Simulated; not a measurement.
CdTe: single-point calculation

- system: CdTe (F-43m, 2 atoms in the cell)
- method: DFT r2SCAN, scalar-relativistic, plane waves, PAW, no spin polarisation

The structure derives from an entry of the Crystallography Open Database.

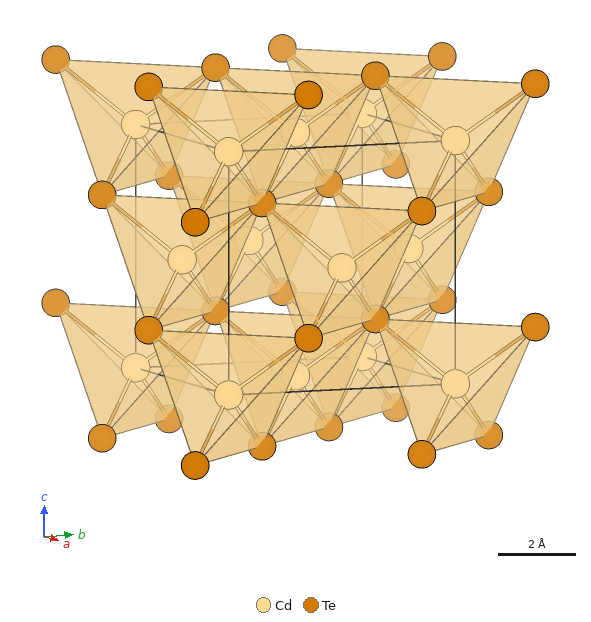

**Figure 1.** The input geometry (polyhedral view of the cell 4 times as large as that of the calculation, set on its symmetry axes, seen slightly off an axis; polyhedra are completed across the faces of the cell). An atom can appear more than once, as a periodic image.

The input
```yaml
crystal:
  lattice:
    - [0.0, 3.205, 3.205]
    - [3.205, 0.0, 3.205]
    - [3.205, 3.205, 0.0]
  atoms:
    - { symbol: Cd, position: [0.0, 0.0, 0.0] }
    - { symbol: Te, position: [0.75, 0.75, 0.75] }
basis:
  ecutwfc: 500
kpoints:
  mp_grid: { grid: [6, 6, 6] }
hamiltonian:
  xc: r2scan
scf:
  occupations: { method: gaussian, width: 0.1 }
output:
  forces: true
  stress: true
  eigenvalues: true
```

Command:
```bash
dft run input.yaml --threads 2 --pin off --max-ram 5120MiB --backend cpu --events-out ev --progress --plain --runs-dir out
```

What the program printed
```
Engine: dft, aarch64-unknown-linux-gnu
Pseudopotentials: kind: paw
Pseudopotential: Cd, paw, valence charge 20, recommended cutoff 500 eV (meta_gga), Cd.paw
Pseudopotential: Te, paw, valence charge 16, recommended cutoff 500 eV (meta_gga), Te.paw
Functional definition: r2SCAN
  parameter k0 = 0.174
  parameter k1 = 0.065
  parameter a1 = 4.9479
  exchange = r2scan_x(k0 = k0, k1 = k1, a1 = a1)
  correlation = r2scan_c
Crystal: 2 atoms, lattice volume = 65.844 Å³
Basis set: ecut = 500 eV, 1687 PW (Γ), exchange–correlation on 144×144×144 points (64 copies of the dense FFT grid, shifted against one another)
Bands: 22, of which v1, the nominal top of the filled ones, is band 18 counted from 1 (17 counted from 0)
Symmetry: 24 space group operations
Space group: F-43m (ITA 216), of the structure as read, at distance tolerance 4.0e-5 Å
k-points: 16 of 216 (time reversal used)
Non-local potential: Cd, projectors of the file, l = 0: 3, l = 1: 2, l = 2: 2, l = 3: 1
Non-local potential: Te, projectors of the file, l = 0: 2, l = 1: 2, l = 2: 2, l = 3: 2
PAW form: soft (Blöchl's): semilocal exchange-correlation on the pseudo side does not see the compensation charge
PAW frozen core: Cd, regenerated for the run's functional (the file was generated under x = pbe(κ = 0.804, μ = 0.2195149727645171), c = pbe(β = 0.06672455060314922))
PAW frozen core: Te, regenerated for the run's functional (the file was generated under x = pbe(κ = 0.804, μ = 0.2195149727645171), c = pbe(β = 0.06672455060314922))
PAW one-centre angular grid: Cd, 590 points (default); XC on 160 Gauss nodes
PAW one-centre angular grid: Te, 590 points (default); XC on 160 Gauss nodes
Initial density: superposition of atomic densities (neutral atoms: chi_scale 0, normalization atom), corrected by the library's trained network
Initial wavefunctions: pseudopotential atomic-orbital guess
Functional: x = r2scan, c = r2scan; τ floored in thin density (d = 2e-4 eV/Å³)
SCF iter   1: F=—  HF=-15264.083690 eV  |F-HF|=—  |Δ(HF+E_count)|=         —  Δρ=4.53e-3  dr2=8.31e-3  dr2_τ=1.09e-2  ethr=1.77e-3  ⟨swp⟩=5.8  Hψ=1641  notcnv=0
preconditioner: auto → none  [insulator: Δε(μ)=1.338 eV  Ē_g=12.219 eV  σ=0.100 eV  W_gap=1.00  n_scr=14 (ndim 8)  ℏωp=19.4 eV  f_vac=0.180  D(μ)=0.00/eV (n_scr^D=0)  ε∞_Penn≈3.5]
SCF iter   2: F=—  HF=-15264.091278 eV  |F-HF|=—  |Δ(HF+E_count)|=   7.59e-3  Δρ=2.33e-3  dr2=1.50e-3  dr2_τ=3.38e-4  ethr=2.31e-5  ⟨swp⟩=3.0  Hψ=843  notcnv=0
SCF iter   3: F=—  HF=-15264.091830 eV  |F-HF|=—  |Δ(HF+E_count)|=   5.52e-4  Δρ=1.10e-3  dr2=3.70e-4  dr2_τ=4.77e-5  ethr=4.18e-6  ⟨swp⟩=2.0  Hψ=479  notcnv=0
SCF iter   4: F=—  HF=-15264.092035 eV  |F-HF|=—  |Δ(HF+E_count)|=   2.04e-4  Δρ=1.01e-4  dr2=6.52e-6  dr2_τ=3.57e-7  ethr=1.03e-6  ⟨swp⟩=2.0  Hψ=640  notcnv=0
SCF iter   5: F=—  HF=-15264.092020 eV  |F-HF|=—  |Δ(HF+E_count)|=   1.50e-5  Δρ=2.86e-5  dr2=2.01e-7  dr2_τ=2.05e-8  ethr=1.81e-8  ⟨swp⟩=2.1  Hψ=580  notcnv=0
SCF iter   6: F=-15264.092020 eV  HF=-15264.092020 eV  |F-HF|=7.00e-9  |Δ(HF+E_count)|=   2.09e-7  Δρ=5.04e-6  dr2=6.45e-9  dr2_τ=1.19e-9  ethr=2.78e-10  ⟨swp⟩=6.9  Hψ=1572  notcnv=0
SCF 1 converged in 6 iterations: F = -15264.092020 eV  dr2 = 6.45e-9
  greatest PAW one-centre occupation: 1.001 electrons in one spin orbital (limit 2), on the Cd atom at site 0 (counted from 0), in its partial waves of l = 1
```

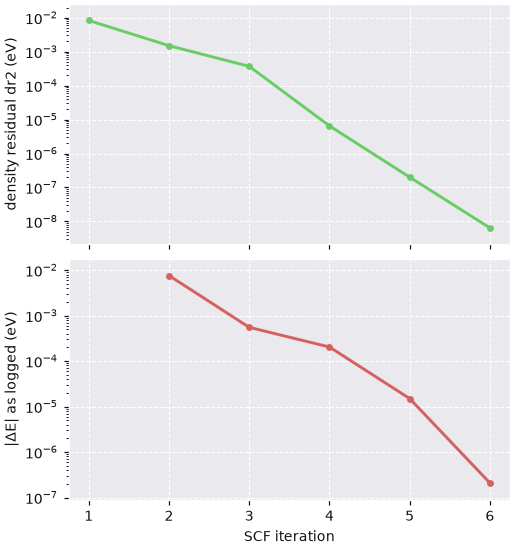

**Figure 2.** Convergence of the self-consistent field: density residual dr2 and size of the energy change against the SCF iteration. The residual falls at every step.

```
SCF converged after 6 iterations
Free energy (F): -15264.092020 eV
Harris-Foulkes:  -15264.092020 eV  (|F-HF|=7.00e-9)
Internal energy: -15264.092020 eV  (E = F + TS)
E sigma→0 (E₀):  -15264.092020 eV
Fermi energy:    8.389178 eV
--- Per-component energies (eV) ---
  E_band       = -813.334304
  E_kinetic    = 686.744061
  E_local      = -5349.342497  (includes V_loc(G=0)·N_el)
  E_nonlocal   = -275.753508
  E_hartree    = 2706.144853
  E_xc         = -284.101592
  E_vxc        = -358.518826  (∫ρ·V_xc dr)
  E_paw        = -8792.758089  (= ΣΔE_a)
  E_vpaw       = -953.006631  (= ΣTr[D̂ρ^β])
  E_aug_tail   = -0.000031  (compensation charges beyond the density's cutoff)
  E_vtau       = 24.252678  (kinetic-family band-sum trace: ∫τ·v_τ [+ j·A + Jᵃ·Aᵃ] dr)
  E_ewald      = -3954.745301
  E_core_change = -0.279915  (= ΣΔE_core)
  E_smearing   = -0.000000  (= −TS)
  E_closure    = 0.000000  (closes the sum)
  Σ components = -15264.092020   (vs F -15264.092020, Δ=0.00e0)
--- Forces (eV/Å), atoms counted from 1 ---
  atom   1  Cd    -0.00000000     0.00000000     0.00000000
  atom   2  Te     0.00000000    -0.00000000    -0.00000000
  max |Σ_I F_I| component: 1.48e-16 eV/Å
--- Stress (GPa, compression-positive) ---
        3.246281       0.000000      -0.000000
       -0.000000       3.246281       0.000000
       -0.000000       0.000000       3.246281
  P = ⅓ Tr σ = 3.2463 GPa (32.463 kbar)
--- Band table (eV; the first three rows and the last of 16) ---
  k-point 0: bands = ["-97.3314", "-57.4835", "-57.4835", "-57.4835", "-29.1563", "-29.1563", "-29.1563", "-29.1434", "-29.1434", "-4.0314", "-1.0198", "-1.0198", "-1.0198", "-0.7127", "-0.7127", "7.6922", "7.6922", "7.6922", "9.0784", "12.7187", "12.7187", "12.7187"]
  k-point 1: bands = ["-97.3314", "-57.4835", "-57.4835", "-57.4835", "-29.1563", "-29.1562", "-29.1562", "-29.1434", "-29.1434", "-3.9204", "-0.9982", "-0.9982", "-0.9252", "-0.7140", "-0.7140", "5.9667", "7.4462", "7.4462", "10.0776", "12.8499", "13.0795", "13.0795"]
  k-point 2: bands = ["-97.3314", "-57.4836", "-57.4835", "-57.4835", "-29.1564", "-29.1560", "-29.1560", "-29.1433", "-29.1433", "-3.6995", "-0.9604", "-0.9604", "-0.7095", "-0.7095", "-0.6021", "3.9500", "7.0332", "7.0332", "10.0984", "13.3478", "13.3478", "14.4676"]
  k-point 15: bands = ["-97.3314", "-57.4836", "-57.4835", "-57.4835", "-29.1567", "-29.1559", "-29.1555", "-29.1434", "-29.1429", "-3.4616", "-0.8670", "-0.8627", "-0.7679", "-0.6987", "-0.0684", "3.2803", "5.2952", "5.3927", "11.7574", "11.8367", "14.9690", "15.2111"]
```

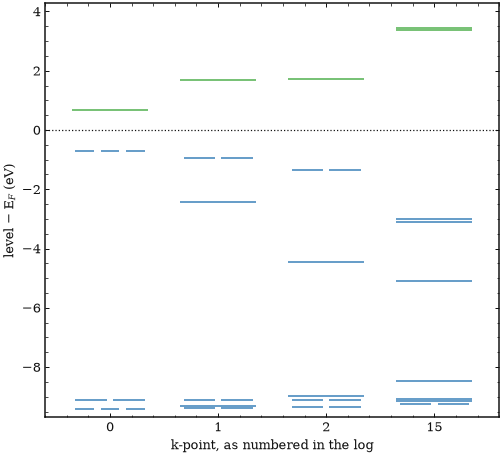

**Figure 3.** Kohn–Sham levels near the Fermi level (dotted) at the few k-points that the log prints; levels within 0.02 eV of each other stand side by side. Among these points the highest filled and lowest empty levels are 1.39 eV apart, which is the gap on the mesh.

Summary

```tsv
quantity	value
outcome	converged
space group (tolerance 0.01 Å)	F-43m (216)
electrons treated	36
free energy	−15264.0920 eV
Fermi energy	8.389 eV
gap on the k-point mesh	1.39 eV
pressure	3.25 GPa
largest force (length of the vector)	under 0.001 eV/Å
hardware	2 threads of Arm Neoverse V2, 24 GiB of memory available, shared host
wall time	2.8 s (CPU time 5.4 s)
peak memory	0.52 GiB
```
